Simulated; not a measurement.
## The (111) face of rock-salt CoO (slab Co5O6): surface electronic structure

Aim: the bands that angle-resolved photoemission would see on the (111) face of rock-salt CoO (slab Co5O6), and the vacuum level.

Program: an electronic-structure code. Level of theory: DFT, PBE+U, plane-wave PAW, default files, scalar-relativistic. Results are calculated unless marked as measured.

In doubt: warnings of the run leave room for a lower electronic state, so energies may not be the lowest and differences between runs may mislead.

### Step 1. The starting structure

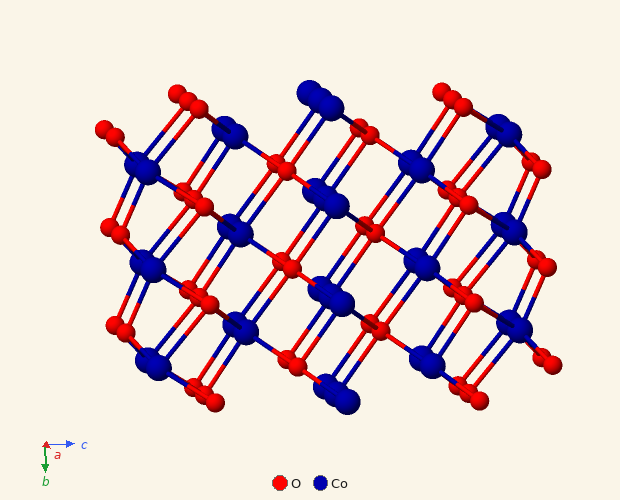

The cell as given, from the side, with the c axis across the page (oxygen red, cobalt blue). 2×3×1 cells are drawn. Some periodic images of atoms are drawn too.

The cell holds 11 atoms: 6 O and 5 Co. Cell: a = 3.014 Å, b = 3.014 Å, c = 25.306 Å, α = 90.0°, β = 90.0°, γ = 60.0°. It derives from CoO. How the cell was made: not stoichiometric; both faces alike. Regions: L1, 1 atom (1 O); L2, 1 atom (1 Co); L3, 1 atom (1 O); mid, 3 atoms (2 O and 1 Co); rest, 5 atoms (3 Co and 2 O). Vacuum lies along c.

### Step 2. Bands by layer

This is the main run. States are solved along the surface zone's path and weighed by where they lie along the normal, since photoemission sees the top layers.

File input.yaml:

```yaml
crystal:
  lattice:
    - [3.0143962082, 0.0, 0.0]
    - [1.5071981041, 2.6105436934, 0.0]
    - [0.0, 0.0, 25.3062209878]
  atoms:
    - { symbol: O, position: [0.6666666667, 0.6666666667, 0.731616506] }
    - { symbol: Co, position: [0.3333333333, 0.3333333333, 0.7015175271], spin: 2.0 }
    - { symbol: O, position: [0.0, 0.0, 0.6452839902] }
    - { symbol: Co, position: [0.6666666667, 0.6666666667, 0.5995731805], spin: 2.0 }
    - { symbol: O, position: [0.3333333333, 0.3333333333, 0.548629232] }
    - { symbol: Co, position: [0.0, 1.0, 0.5], spin: 2.0 }
    - { symbol: O, position: [0.6666666667, 0.6666666667, 0.451370768] }
    - { symbol: Co, position: [0.3333333333, 0.3333333333, 0.4004268195], spin: 2.0 }
    - { symbol: O, position: [0.0, 0.0, 0.3547160098] }
    - { symbol: Co, position: [0.6666666667, 0.6666666667, 0.2984824729], spin: 2.0 }
    - { symbol: O, position: [0.3333333333, 0.3333333333, 0.268383494] }
magnetization:
  spin_polarized: true
kpoints:
  mp_grid: { grid: [18, 18, 1] }
scf:
  occupations: { method: fermi_dirac, width: 0.05 }
  n_extra_bands: 10
hamiltonian:
  xc: pbe
  pseudopotentials: { kind: paw }
  hubbard:
    projectors: ortho-atomic
    sites: [{ species: Co, l: d, u_eff: 3.3 }]
output:
  forces: true
  write_potential: true
  volumetric_format: []
  dos:
    projected: true
    de: 0.05
    e_range: [-30, 12]
    method: { smearing: { sigma: 0.15, scheme: gaussian } }
  eigenstates:
    kpoints:
      - [-0.33333333, 0.33333333, 0.0]
      - [-0.375, 0.3125, 0.0]
      - [-0.41666667, 0.29166667, 0.0]
      - [-0.45833333, 0.27083333, 0.0]
      - [0.5, 0.25, 0.0]
      - [0.45833333, 0.22916667, 0.0]
      # [... 30 more points ...]
      - [-0.375, 0.25, 0.0]
      - [-0.35416667, 0.29166667, 0.0]
    e_range: [-8.0, 4.0]
    unfold:
      supercell_matrix: [[1, 0, 0], [0, 1, 0], [0, 0, 1]]
      layers:
        axis: 3
        edges: [0.11032, 0.377571, 0.390811, 0.609189, 0.622428, 0.88968]
```

On the command line:

```
> dft run input.yaml --threads 8 --pin off --max-ram 20480MiB --backend cpu --events-out ev --progress --plain --runs-dir out
```

Numbers of over 12 decimals in the logs are rounded to 6 here.

What it wrote:

```text
Warning: the band count 71 (scf.n_extra_bands) hosts the net moment |M| = 10.0000 μB (N_el = 121) but caps the reachable moment at 2·n_bands − N_el = 21.0000 μB, below the 79 bands that the automatic rule leaves for it — a moment growing past the seed, or the majority channel's smearing tail, pins there with fewer empty majority states than that count leaves; raise or omit scf.n_extra_bands unless the cap is intended
scf.n_extra_bands = 10 over 61 filled bands (N_el = 121.0): the run solves 71 bands
Engine: dft, aarch64-unknown-linux-gnu
Pseudopotentials: kind: paw
Pseudopotential: O, paw, valence charge 6, recommended cutoff 420 eV (normal), O.paw
Pseudopotential: Co, paw, valence charge 17, recommended cutoff 420 eV (normal), Co.paw
Functional definition: PBE
  parameter kappa = 0.804
  parameter beta = 0.066725
  exchange = pbe_x(kappa = kappa, mu = beta*pi^2/3)
  correlation = pbe_c(beta = beta)
Crystal: 11 atoms, lattice volume = 199.140 Å³
Basis set: ecut = 420 eV, 3769 PW (Γ), exchange–correlation on 48×48×360 points (8 copies of the dense FFT grid, shifted against one another)
Bands: 71, of which v1, the nominal top of the filled ones, is band 61 counted from 1 (60 counted from 0)
Symmetry: 12 space group operations
Space group: P-3m1 (ITA 164), of the structure as read, at distance tolerance 5.8e-5 Å
Magnetic group: BNS 164.85 (UNI 1315), of the structure as read, at distance tolerance 5.8e-5 Å
k-points: 37 of 324
Non-local potential: O, projectors of the file, l = 0: 2, l = 1: 2, l = 2: 1
Non-local potential: Co, projectors of the file, l = 0: 3, l = 1: 2, l = 2: 3, l = 3: 1
PAW form: soft (Blöchl's): semilocal exchange-correlation on the pseudo side does not see the compensation charge
PAW one-centre angular grid: O, 110 points (default); XC on 64 Gauss nodes
PAW one-centre angular grid: Co, 590 points (default); XC on 64 Gauss nodes
Initial density: superposition of atomic densities (neutral atoms: chi_scale 0, normalization atom)
Starting moments: Σ|m| = 10 μB on 5 of 11 sites
Initial wavefunctions: pseudopotential atomic-orbital guess
Functional: x = pbe(κ = 0.804, μ = 0.219515), c = pbe(β = 0.066725)
SCF iter   1: F=—  HF=-29018.349385 eV  |F-HF|=—  |Δ(HF+E_count)|=         —  Δρ=1.33e-1 (↑1.08e-1 ↓1.33e-1)  dr2=3.42e1  dr2_m=2.08e1  M=16.992 μB ∫|m|=16.997 μB  β_m=1.00  ethr=3.10e-3  ⟨swp⟩=6.5  Hψ=21138  notcnv=0
preconditioner: auto → none  [metal: Δε(μ)=0.001 eV  Ē_g=8.020 eV  σ=0.050 eV  W_gap=0.01  n_scr=50 (ndim 8)  ℏωp=23.7 eV  f_vac=0.447  D(μ)=19.10/eV (n_scr^D=194)  sad-step TF]
SCF iter   2: F=—  HF=-29012.835202 eV  |F-HF|=—  |Δ(HF+E_count)|=    5.51e0  Δρ=5.21e-2 (↑2.93e-2 ↓5.21e-2)  dr2=1.00e1  dr2_m=1.23e0  M=16.262 μB ∫|m|=16.275 μB  β_m=0.30  ethr=3.10e-3  ⟨swp⟩=3.0  Hψ=12141  notcnv=0  defer=27
SCF iter   3: F=—  HF=-29038.260148 eV  |F-HF|=—  |Δ(HF+E_count)|=    2.54e1  Δρ=3.57e-1 (↑1.23e-1 ↓3.57e-1)  dr2=1.25e3  dr2_m=4.60e1  M=11.503 μB ∫|m|=11.987 μB  β_m=0.30  ethr=3.10e-3  ⟨swp⟩=3.1  Hψ=11706  notcnv=0  defer=108
SCF iter   4: F=—  HF=-29015.835755 eV  |F-HF|=—  |Δ(HF+E_count)|=    2.24e1  Δρ=7.26e-2 (↑3.55e-2 ↓7.26e-2)  dr2=1.71e1  dr2_m=1.61e0  M=13.779 μB ∫|m|=13.813 μB  β_m=0.30  ethr=3.10e-3  ⟨swp⟩=3.0  Hψ=10553  notcnv=0  defer=66
SCF iter   5: F=—  HF=-29018.980754 eV  |F-HF|=—  |Δ(HF+E_count)|=    3.14e0  Δρ=1.82e-1 (↑2.47e-2 ↓1.82e-1)  dr2=9.18e1  dr2_m=1.47e1  M=13.507 μB ∫|m|=13.567 μB  β_m=0.30  ethr=3.10e-3  ⟨swp⟩=2.5  Hψ=9404  notcnv=0  defer=69
SCF iter   6: F=—  HF=-29018.423837 eV  |F-HF|=—  |Δ(HF+E_count)|=   5.57e-1  Δρ=1.22e-1 (↑3.19e-2 ↓1.22e-1)  dr2=4.64e1  dr2_m=7.19e0  M=15.287 μB ∫|m|=15.313 μB  β_m=0.30  ethr=3.10e-3  ⟨swp⟩=2.8  Hψ=9913  notcnv=0  defer=68
SCF iter   7: F=—  HF=-29018.945873 eV  |F-HF|=—  |Δ(HF+E_count)|=   5.22e-1  Δρ=1.34e-1 (↑3.99e-2 ↓1.34e-1)  dr2=1.22e2  dr2_m=6.75e0  M=12.055 μB ∫|m|=12.474 μB  β_m=0.30  ethr=3.10e-3  ⟨swp⟩=2.6  Hψ=7994  notcnv=0  defer=73
SCF iter   8: F=—  HF=-29018.962951 eV  |F-HF|=—  |Δ(HF+E_count)|=   1.71e-2  Δρ=8.77e-2 (↑2.89e-2 ↓8.77e-2)  dr2=5.88e1  dr2_m=2.26e0  M=12.320 μB ∫|m|=12.620 μB  β_m=0.30  ethr=3.10e-3  ⟨swp⟩=2.0  Hψ=6982  notcnv=0  defer=70
SCF iter   9: F=—  HF=-29019.460648 eV  |F-HF|=—  |Δ(HF+E_count)|=   4.98e-1  Δρ=1.07e-1 (↑2.80e-2 ↓1.07e-1)  dr2=7.64e1  dr2_m=4.78e0  M=14.878 μB ∫|m|=14.910 μB  β_m=0.30  ethr=3.10e-3  ⟨swp⟩=2.6  Hψ=7983  notcnv=0  defer=68
SCF iter  10: F=—  HF=-29019.590031 eV  |F-HF|=—  |Δ(HF+E_count)|=   1.29e-1  Δρ=9.21e-2 (↑2.07e-2 ↓9.21e-2)  dr2=5.05e1  dr2_m=3.32e0  M=14.953 μB ∫|m|=14.986 μB  β_m=0.30  ethr=3.10e-3  ⟨swp⟩=2.0  Hψ=6890  notcnv=0  defer=68
[...]
spin-set hold released at iteration 16 (site moments' squared step at or under half its running peak, from the soft ceiling on): the magnetisation degrees of freedom join the quasi-Newton model from the next iteration; the mixer history was flushed
[...]
SCF 1 converged in 50 iterations: F = -29020.839726 eV  dr2 = 6.98e-10
  greatest PAW one-centre occupation: 1.004 electrons in one spin orbital (limit 2), on the Co atom at site 5 (counted from 0), in its partial waves of l = 1
Symmetry: 4 space group operations
k-points: 91 of 324
Initial density: read from a saved state, or passed on in memory by an earlier SCF of this step, an earlier step, the calling program or the single point that the run made first
Starting moments: Σ|m| = 10 μB on 5 of 11 sites; this step starts from the density that it was given
[...]
preconditioner: auto → none  [metal: Δε(μ)=0.020 eV  Ē_g=8.831 eV  σ=0.050 eV  W_gap=0.10  n_scr=50 (ndim 8)  ℏωp=23.7 eV  f_vac=0.457  D(μ)=3.69/eV (n_scr^D=14)]
[...]
SCF 2 converged in 8 iterations: F = -29021.586806 eV  dr2 = 2.99e-8
[...]
eigensolver tolerance schedule: the retry pair's looser diagonalisation over-reported the residual by 11367.74 of it (diagonalisation noise at an unbounded share of the residual, at the tolerance the schedule requests for it); recorded, not acted on — ethr = c·dr2/N_el stays at c = 1.0e-1
preconditioner: auto → none  [metal: Δε(μ)=0.023 eV  Ē_g=8.858 eV  σ=0.050 eV  W_gap=0.11  n_scr=50 (ndim 8)  ℏωp=23.7 eV  f_vac=0.457  D(μ)=3.70/eV (n_scr^D=14)]
[...]
SCF iter   4: F=-29021.586806 eV  HF=-29021.586806 eV  |F-HF|=8.16e-9  |Δ(HF+E_count)|=   1.10e-8  Δρ=1.42e-6 (↑1.23e-6 ↓1.42e-6)  dr2=9.86e-9  dr2_m=5.37e-10  M=13.000 μB ∫|m|=13.595 μB  ethr=8.26e-11  ⟨swp⟩=10.7  Hψ=93498  notcnv=0
SCF 3 converged in 4 iterations: F = -29021.586806 eV  dr2 = 9.86e-9
Symmetry: 2 space group operations
k-points: 164 of 324
Initial wavefunctions: those read from a saved state, or passed on in memory by an earlier step or the calling program
iter 1 solved again at ethr=8.15e-12 eV; its pass at ethr=8.26e-7 eV (dr2=9.86e-9 eV) is discarded
SCF iter   1: F=—  HF=-29021.586806 eV  |F-HF|=—  |Δ(HF+E_count)|=         —  Δρ=1.42e-6 (↑1.23e-6 ↓1.42e-6)  dr2=9.86e-9  dr2_m=5.37e-10  M=13.000 μB ∫|m|=13.595 μB  ethr=8.15e-12  ⟨swp⟩=1.0  Hψ=113984  notcnv=0
SCF iter   2: F=—  HF=-29021.586805 eV  |F-HF|=—  |Δ(HF+E_count)|=   1.06e-7  Δρ=6.18e-6 (↑4.58e-6 ↓6.18e-6)  dr2=1.83e-7  dr2_m=5.01e-9  M=13.000 μB ∫|m|=13.595 μB  ethr=8.26e-7  ⟨swp⟩=1.0  Hψ=75838  notcnv=0
SCF iter   3: F=-29021.586806 eV  HF=-29021.586806 eV  |F-HF|=2.87e-8  |Δ(HF+E_count)|=   1.10e-7  Δρ=1.67e-6 (↑1.67e-6 ↓1.03e-6)  dr2=2.95e-8  dr2_m=5.57e-10  M=13.000 μB ∫|m|=13.594 μB  ethr=8.26e-11  ⟨swp⟩=1.0  Hψ=47888  notcnv=0
an SCF along what the orbitals of the run's state read of its open shells (or to have them read: on a GPU, or by another smearing), with 10 of the crystal's symmetry operations given up (164 k-points in place of 37), reached no lower state that the run goes on to. This is no proof of a minimum
iter 1 solved again at ethr=8.15e-12 eV; its pass at ethr=8.26e-7 eV (dr2=9.86e-9 eV) is discarded
SCF iter   1: F=—  HF=-29021.586806 eV  |F-HF|=—  |Δ(HF+E_count)|=         —  Δρ=1.42e-6 (↑1.23e-6 ↓1.42e-6)  dr2=9.86e-9  dr2_m=5.37e-10  M=13.000 μB ∫|m|=13.595 μB  ethr=8.15e-12  ⟨swp⟩=1.0  Hψ=63222  notcnv=0
SCF iter   2: F=—  HF=-29021.601476 eV  |F-HF|=—  |Δ(HF+E_count)|=   1.47e-2  Δρ=4.11e-3 (↑4.11e-3 ↓2.92e-3)  dr2=2.64e-1  dr2_m=8.46e-3  M=13.000 μB ∫|m|=13.514 μB  ethr=8.26e-7  ⟨swp⟩=1.0  Hψ=76239  notcnv=0
SCF iter   3: F=—  HF=-29021.589500 eV  |F-HF|=—  |Δ(HF+E_count)|=   1.20e-2  Δρ=2.75e-3 (↑2.75e-3 ↓8.58e-4)  dr2=7.76e-2  dr2_m=2.41e-3  M=13.000 μB ∫|m|=13.545 μB  ethr=8.26e-7  ⟨swp⟩=1.2  Hψ=48150  notcnv=0
SCF iter   4: F=—  HF=-29021.585711 eV  |F-HF|=—  |Δ(HF+E_count)|=   3.79e-3  Δρ=3.61e-4 (↑3.61e-4 ↓1.66e-4)  dr2=1.84e-3  dr2_m=4.62e-5  M=13.000 μB ∫|m|=13.599 μB  ethr=8.26e-7  ⟨swp⟩=1.0  Hψ=38961  notcnv=0
an SCF along what the orbitals of the run's state read of its open shells (or to have them read: on a GPU, or by another smearing), with 8 of the crystal's symmetry operations given up (91 k-points in place of 37), reached no lower state that the run goes on to. This is no proof of a minimum
WARN: The output density's exchange-correlation potential varies sharply where the density is thin. Do not read a vacuum level from v_tot or v_xc, or from such a field of the output density. On a cell that repeats whose density bears no net charge and no dipole along the vacuum's axis use v_es (v_loc + v_h of the components); under efield.dipole_correction with no amplitude use v_es + v_field, which holds any externa [...]
WARN: an SCF from ferrimagnetic starting moments (0.00, 2.17, 0.00, 2.64, 0.00, -2.66, 0.00, 2.64, 0.00, 2.17, 0.00 Bohr magnetons, atom by atom) was not made, by what the run has read of turns of its moments that order reads lower: the deck asks for what bars it, or types moments that do (magnetization.spin_polarized, in the input reference, names some of the keys), or the run goes by scf.lower_state_search: light, the default, which as a rule tries one only behind a close that has lost an order of both signs, or on which an open d or half-filled 4f shell of a PAW file has lost a moment that was set nearer to Hund's than to what is left; [rest of the remark cut]
WARN: an SCF from ferrimagnetic starting moments (0.00, 2.17, 0.00, 2.64, 0.00, -2.68, 0.00, 2.64, 0.00, 2.17, 0.00 Bohr magnetons, atom by atom) was not made, by what the run has read of turns of its moments that order reads lower: the deck asks for what bars it, or types moments that do (magnetization.spin_polarized, in the input reference, names some of the keys), or the run goes by scf.lower_state_search: light, the default, which as a rule tries one only behind a close that has lost an order of both signs, or on which an open d or half-filled 4f shell of a PAW file has lost a moment that was set nearer to Hund's than to what is left; [rest of the remark cut]
NSCF: frozen V_eff on 38 k-points
SCF converged after 4 iterations
Stability not told: the lowest value that the SCF's own minimisation read on its close, 5.7e-2 (residual 3.6e-3), is positive but too near zero to vouch for directions that it does not look along: no lower mode is shown, and none is ruled out
Magnetization: 13.0000 μB (67.0000 up, 54.0000 down)
Absolute magnetization: 13.5987 μB (∫|ρ↑−ρ↓|, with the PAW one-centre terms)
Spin contamination: 0.4358 ħ² per cell (⟨S²⟩ above its minimum at these occupations)
Per-site moments (μB) at R_I (Å): [(-0.088222, 0.783645), (2.021610, 0.783645), (0.086967, 0.862014), (2.515432, 0.862014), (0.178926, 0.879244), (2.569463, 0.879244), (0.178926, 0.879244), (2.515432, 0.862014), (0.086967, 0.862014), (2.021610, 0.783645), (-0.088222, 0.783645)]
Free energy (F): -29021.586806 eV
Harris-Foulkes:  -29021.586806 eV  (|F-HF|=8.16e-9)
Internal energy: -29021.557003 eV  (E = F + TS)
E sigma→0 (E₀):  -29021.571904 eV
Entropy (-TS):   -0.029802 eV (-2.709 meV/atom)
Fermi energy:    3.107297 eV
--- Per-component energies (eV) ---
  E_band       = -2796.111110
  E_kinetic    = 3257.517459
  E_local      = -185487.014950  (includes V_loc(G=0)·N_el)
  E_nonlocal   = 2603.500413
  E_hartree    = 90551.802254
  E_xc         = -1217.506498
  E_vxc        = -1563.635783  (∫ρ·V_xc dr)
  E_hubbard    = 4.201054  (on-site DFT+U / exact-exchange correction)
  E_vhub       = -51.690512  (the Hubbard potential's part of the band-sum identity)
  E_paw        = -8530.945537  (= ΣΔE_a)
  E_vpaw       = -2658.421986  (= ΣTr[D̂ρ^β])
  E_aug_tail   = 0.014425  (compensation charges beyond the density's cutoff)
  E_ewald      = 69796.874377
  E_smearing   = -0.029802  (= −TS)
  E_closure    = 0.000000  (closes the sum)
  Σ components = -29021.586806   (vs F -29021.586806, Δ=0.00e0)
--- Forces (eV/Å), atoms counted from 1 ---
  atom   1  O      0.00000000     0.00092505    -0.00442330
  atom   2  Co     0.00000000    -0.00094167    -0.00349477
  atom   3  O      0.00000000    -0.00132241     0.03535722
  atom   4  Co     0.00000000     0.00288329     0.04554520
  atom   5  O      0.00000000    -0.06149054     0.14635393
  atom   6  Co     0.00000000     0.00000000     0.00000000
  atom   7  O      0.00000000     0.06149054    -0.14635393
  atom   8  Co     0.00000000    -0.00288329    -0.04554520
  atom   9  O      0.00000000     0.00132241    -0.03535722
  atom  10  Co     0.00000000     0.00094167     0.00349477
  atom  11  O      0.00000000    -0.00092505     0.00442330
  max |Σ_I F_I| component: 3.36e-18 eV/Å
--- Band table (eV; the first three rows and the last of 182) ---
  k-point 0 ↑: bands = [... 57 lower, 1.6329, 1.6614, 1.7794, 1.9009, 2.3428, 2.3569, 2.8539, 2.9004, ... 6 higher]
  k-point 1 ↑: bands = [... 57 lower, 1.4018, 1.6661, 1.7973, 2.0192, 2.3012, 2.3453, 2.7425, 2.8813, ... 6 higher]
  k-point 2 ↑: bands = [... 57 lower, 1.0695, 1.6157, 1.6702, 2.0653, 2.3094, 2.3128, 2.4941, 2.8310, ... 6 higher]
  k-point 90 ↓: bands = [... 57 lower, 5.1261, 5.1808, 5.3056, 5.3347, 5.5914, 5.6917, 5.8199, 5.8478, ... 6 higher]
Occupation matrices written to <dir>
```

It took 9.5 min on 8 threads of Arm Neoverse V2, shared host; peak memory 12 GiB; 74 min of CPU time.

In the SCF lines HF is the Harris–Foulkes energy and dr2 the Hartree energy of the density residual, in eV; the loop may stop once dr2 is under the threshold and the program's other checks hold. Hψ counts applications of the Hamiltonian.

This step gave:

- free energy: -29021.5868 eV
- energy at zero smearing: -29021.5719 eV
- smearing term TS: 0.02980 eV
- Fermi energy: 3.107 eV
- magnetization: 13.00 μB
- absolute magnetization: 13.60 μB
- symmetry operations: 4
- zero of energy: Fermi level
- share of occupied states in no projected shell: 0.0072 of the occupied states in the window
- DOS at the Fermi level: 3.540 states/eV/cell
- work function, upper face: 7.385 eV
- work function, lower face: 7.385 eV

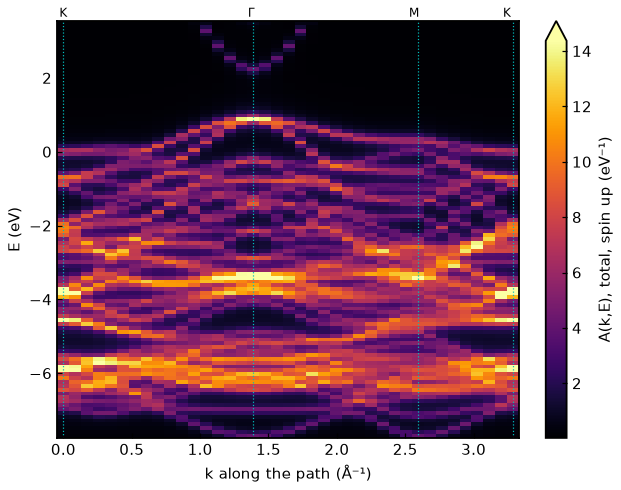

A(k,E), total, spin up over k along the path and E. Zero: Fermi level.

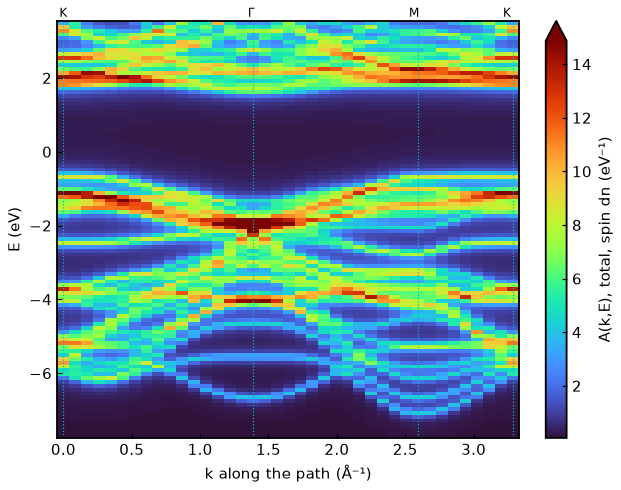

A(k,E), total, spin dn over k along the path and E. Zero: Fermi level.

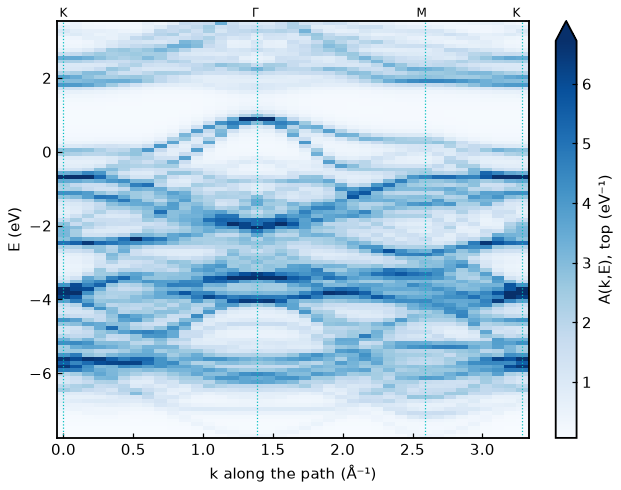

A(k,E), top over k along the path and E. Zero: Fermi level.

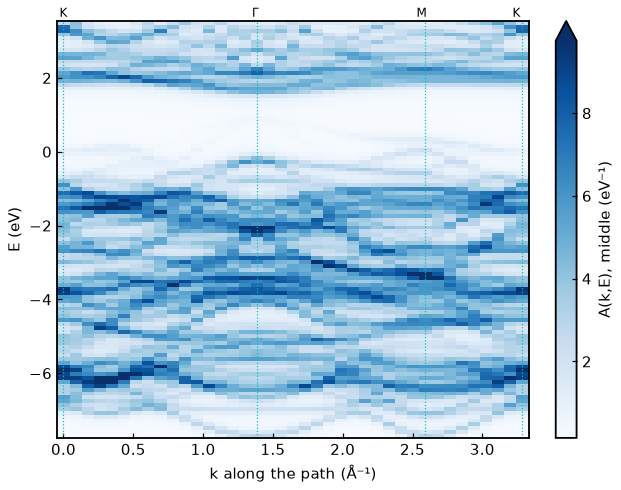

A(k,E), middle over k along the path and E. Zero: Fermi level.

[end of part 1 of 3]

[Logs are printed without paths, hosts, clocks, repeated set-up lines and the standing remarks that a program may print on its own settings, such as how far it seeks lower states.]

[Hosts, paths, dates, database ids (printed as entryN), source tags and the programs' standing remarks are cut or masked in the printed files.]

[Maps of the electrostatic potential energy from the program leave out the sawtooth potential of an applied field or a dipole correction, so their vacuum need not be flat; work functions include it.]
